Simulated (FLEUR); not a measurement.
# Energy of ZrC along an even scaling of the cell

System: ZrC (Fm-3m, 2 atoms in the cell).
Method: Kohn-Sham DFT of a periodic cell, LDA, all-electron, no spin polarisation (FLEUR MaX-R8.1 (later development tree)).

The 5 runs differ only in the geometry, by an even scaling of the cell at fixed fractional positions. The structure derives from an entry of the Crystallography Open Database.

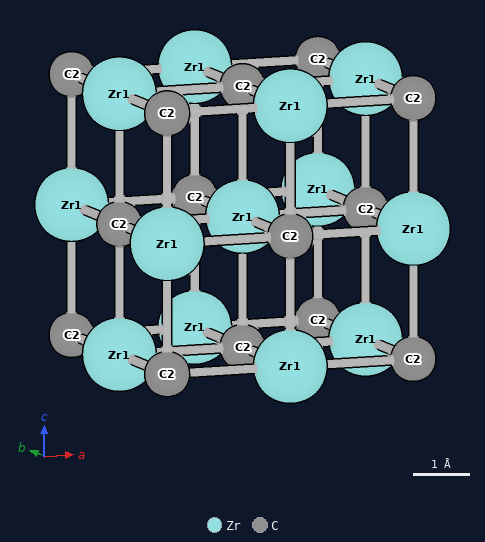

Figure 1. The structure of run 3 (ball-and-stick view of the cell 4 times as large as that of the calculation, set on its symmetry axes, seen slightly off an axis; atoms are numbered from 1 in the order of the input). An atom can appear more than once, as a periodic image.

## Input of run 3
```
<?xml version="1.0" encoding="UTF-8" standalone="no"?>
<fleurInput fleurInputVersion="0.39">
   <comment>
      ZrC                                                                                                 
   </comment>
   <calculationSetup>
      <cutoffs Kmax="4.56" Gmax="14.1" GmaxXC="14.1" numbands="0"/>
      <scfLoop itmax="60" minDistance="0.00001" maxIterBroyd="15" imix="Anderson" alpha="0.05" precondParam="0.0" spinf="2.0" sdNocoIR="T"/>
      <coreElectrons ctail="T" frcor="F" kcrel="0" coretail_lmax="0"/>
      <xcFunctional name="vwn" relativisticCorrections="F"/>
      <magnetism jspins="1"/>
      <soc l_soc="F" theta="0.0" phi="0.0" spav="F"/>
      <expertModes spex="0" secvar="F"/>
      <geometryOptimization l_f="F" forcealpha="1.0" forcemix="BFGS" epsdisp="0.00001" epsforce="0.00001"/>
      <ldaU l_linMix="F" mixParam="0.05" spinf="1.0"/>
   </calculationSetup>
   <cell>
      <bzIntegration valenceElectrons="16.0" mode="hist" fermiSmearingEnergy="0.00183747">
         <kPointListSelection listName="default-1"/>
         <!-- k-points included here -->
         <xi:include xmlns:xi="http://www.w3.org/2001/XInclude" href="kpts.xml"> </xi:include>
      </bzIntegration>
      <!-- symmetry operations included here -->
      <xi:include xmlns:xi="http://www.w3.org/2001/XInclude" href="sym.xml"> </xi:include>
      <bulkLattice scale="1.0000000000">
         <bravaisMatrix>
            <row-1>    0.0000000000000000     4.4692022846790005     4.4692022846790005</row-1>
            <row-2>    4.4692022846790005     0.0000000000000000     4.4692022846790005</row-2>
            <row-3>    4.4692022846790005     4.4692022846790005     0.0000000000000000</row-3>
         </bravaisMatrix>
      </bulkLattice>
   </cell>
   <atomSpecies>
      <species name="Zirconium (Zr)" element="Zr" atomicNumber="40">
         <mtSphere radius="2.43" gridPoints="829" logIncrement="0.015"/>
         <atomicCutoffs lmax="10" lnonsphr="10"/>
         <electronConfig flipSpins="F">
            <coreConfig>(1s1/2) (2s1/2) (2p1/2) (2p3/2) (3s1/2) (3p1/2) (3p3/2) (3d3/2) (3d5/2)</coreConfig>
            <valenceConfig>(4s1/2) (4p1/2) (4p3/2) (5s1/2) (4d3/2) (4d5/2)</valenceConfig>
            <stateOccupation state="(4d3/2)" spinUp="0.400000" spinDown="0.400000"/>
            <stateOccupation state="(4d5/2)" spinUp="0.600000" spinDown="0.600000"/>
         </electronConfig>
         <energyParameters s="5" p="5" d="4" f="4"/>
         <lo type="SCLO" l="0" n="4" eDeriv="0"/>
         <lo type="SCLO" l="1" n="4" eDeriv="0"/>
         <lo type="SCLO" l="1" n="4" eDeriv="1"/>
         <lo type="SCLO" l="2" n="4" eDeriv="2"/>
         <lo type="SCLO" l="3" n="4" eDeriv="2"/>
      </species>
      <species name="Carbon (C)" element="C" atomicNumber="6">
         <mtSphere radius="1.58" gridPoints="539" logIncrement="0.019"/>
         <atomicCutoffs lmax="8" lnonsphr="8"/>
         <electronConfig flipSpins="F">
            <coreConfig>(1s1/2)</coreConfig>
            <valenceConfig>(2s1/2) (2p1/2) (2p3/2)</valenceConfig>
            <stateOccupation state="(2p1/2)" spinUp="0.333333" spinDown="0.333333"/>
            <stateOccupation state="(2p3/2)" spinUp="0.666667" spinDown="0.666667"/>
         </electronConfig>
         <energyParameters s="2" p="2" d="3" f="4"/>
         <lo type="SCLO" l="0" n="2" eDeriv="2"/>
         <lo type="SCLO" l="1" n="2" eDeriv="2"/>
         <lo type="SCLO" l="2" n="3" eDeriv="2"/>
      </species>
   </atomSpecies>
   <atomGroups>
      <atomGroup species="Zirconium (Zr)">
         <relPos label="                   1">1.000/2.000 1.000/2.000 1.000/2.000</relPos>
         <force calculate="T" relaxXYZ="TTT"/>
      </atomGroup>
      <atomGroup species="Carbon (C)">
         <relPos label="                   2">.0000000000 .0000000000 .0000000000</relPos>
         <force calculate="T" relaxXYZ="TTT"/>
      </atomGroup>
   </atomGroups>
   <output dos="F" band="F" slice="F">
      <checks vchk="F" cdinf="F"/>
      <bandDOS minEnergy="-.5*Htr" maxEnergy="0.5*Htr" sigma="0.015" storeEVData="T"/>
      <vacuumDOS vacdos="F" integ="F" star="F" nstars="0" locx1="0.0" locy1="0.0" locx2="0.0" locy2="0.0" nstm="0" tworkf="0.0"/>
      <unfoldingBand unfoldBand="F" supercellX="1" supercellY="1" supercellZ="1"/>
      <plotting iplot="0" polar="F">
         <plot TwoD="T" vec1="  1.0  0.0  0.0" vec2="  0.0  1.0  0.0" vec3="  0.0  0.0  1.0" zero="  0.0  0.0  0.0" file="plot"/>
      </plotting>
      <chargeDensitySlicing numkpt="0" minEigenval="0.0" maxEigenval="0.0" nnne="0" pallst="F"/>
      <specialOutput eonly="F"/>
      <moessbauerParams electricFieldGradient="T" isomerShift="T" coreHyperfine="T" valenceHyperfine="T"/>
      <magneticCircularDichroism mcd="F" energyLo="-10.0" energyUp="0.0"/>
   </output>
  <!-- We include the file relax.xml here to enable relaxations (see documentation) -->
  <xi:include xmlns:xi="http://www.w3.org/2001/XInclude" href="relax.xml"> <xi:fallback/> </xi:include>
</fleurInput>
```

Command:
```bash
inpgen -f crystal.txt -profile fastHighL; fleur_MPI
```

Run 2 has the same physical settings and fractional positions; its lattice vectors (Å) are:
```
   0.000000    2.333037    2.333037
   2.333037    0.000000    2.333037
   2.333037    2.333037    0.000000
```

## Results, with one run withheld

```tsv
run	volume per atom (Å³)	free energy per atom, from the lowest run given (meV)
1	12.434	0.00
2	12.699	?
3	13.228	29.88
4	13.757	83.31
5	14.022	118.15
```

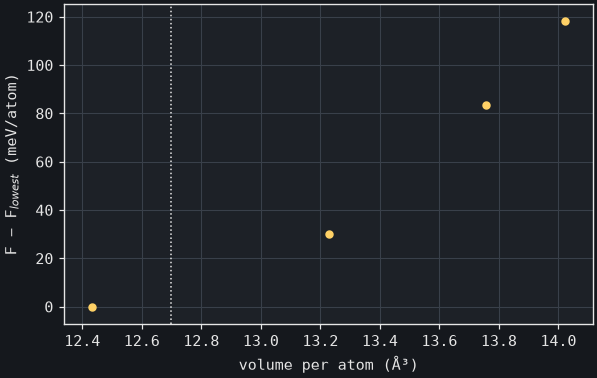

Figure 2. Free energy per atom of the runs given; the dotted line marks run 2.

What should run 2 give?

A quadratic polynomial in V^(−2/3) (the Birch–Murnaghan form), fitted to the 4 runs given, misses them by at most 0.02 meV per atom. With x = V^(−2/3) − 0.17781 Å⁻², it reads F = 38.981 − 9910 x + 6.2623e+05 x² (meV per atom). At run 2 it gives 2.29 meV per atom, and the run itself gives 2.22. The fit has its minimum at 12.494 Å³ per atom, where V d²F/dV² gives 246 GPa: the bulk modulus at this level, since symmetry fixes the shape and the positions.

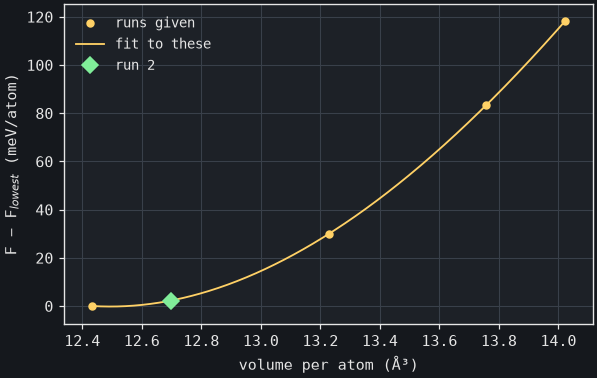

Figure 3. The fit and the withheld run.

## End of the output (run 2)
```
[...]

 Iteration:     8   Distance:       0.11234404 me/bohr^3
Nuclear radius smaller than smallest radial mesh point for atom type 2 -- skipping its core isomer shift
Nuclear radius smaller than smallest radial mesh point for atom type 2 -- skipping its isomer shift

 Iteration:     9   Distance:       0.03464549 me/bohr^3
Nuclear radius smaller than smallest radial mesh point for atom type 2 -- skipping its core isomer shift
Nuclear radius smaller than smallest radial mesh point for atom type 2 -- skipping its isomer shift

 Iteration:    10   Distance:       0.00745310 me/bohr^3
Nuclear radius smaller than smallest radial mesh point for atom type 2 -- skipping its core isomer shift
Nuclear radius smaller than smallest radial mesh point for atom type 2 -- skipping its isomer shift

 Iteration:    11   Distance:       0.00289924 me/bohr^3
Nuclear radius smaller than smallest radial mesh point for atom type 2 -- skipping its core isomer shift
Nuclear radius smaller than smallest radial mesh point for atom type 2 -- skipping its isomer shift

 Iteration:    12   Distance:       0.00022725 me/bohr^3
Nuclear radius smaller than smallest radial mesh point for atom type 2 -- skipping its core isomer shift
Nuclear radius smaller than smallest radial mesh point for atom type 2 -- skipping its isomer shift

 Iteration:    13   Distance:       0.00013150 me/bohr^3
Nuclear radius smaller than smallest radial mesh point for atom type 2 -- skipping its core isomer shift
Nuclear radius smaller than smallest radial mesh point for atom type 2 -- skipping its isomer shift

 Iteration:    14   Distance:       0.00001385 me/bohr^3
Nuclear radius smaller than smallest radial mesh point for atom type 2 -- skipping its core isomer shift
Nuclear radius smaller than smallest radial mesh point for atom type 2 -- skipping its isomer shift

 Iteration:    15   Distance:       0.00000009 me/bohr^3

 ********************************************************************
 Run finished successfully
 Stop message:
   all done
 ********************************************************************
```

Run times: 5 timed runs behind this (LDA equation of state; inputs of 2 atoms) took 22 to 26 s of wall time each (median 25 s), on one thread of Intel Xeon Platinum 8488C (Sapphire Rapids). The hosts were shared with other jobs.
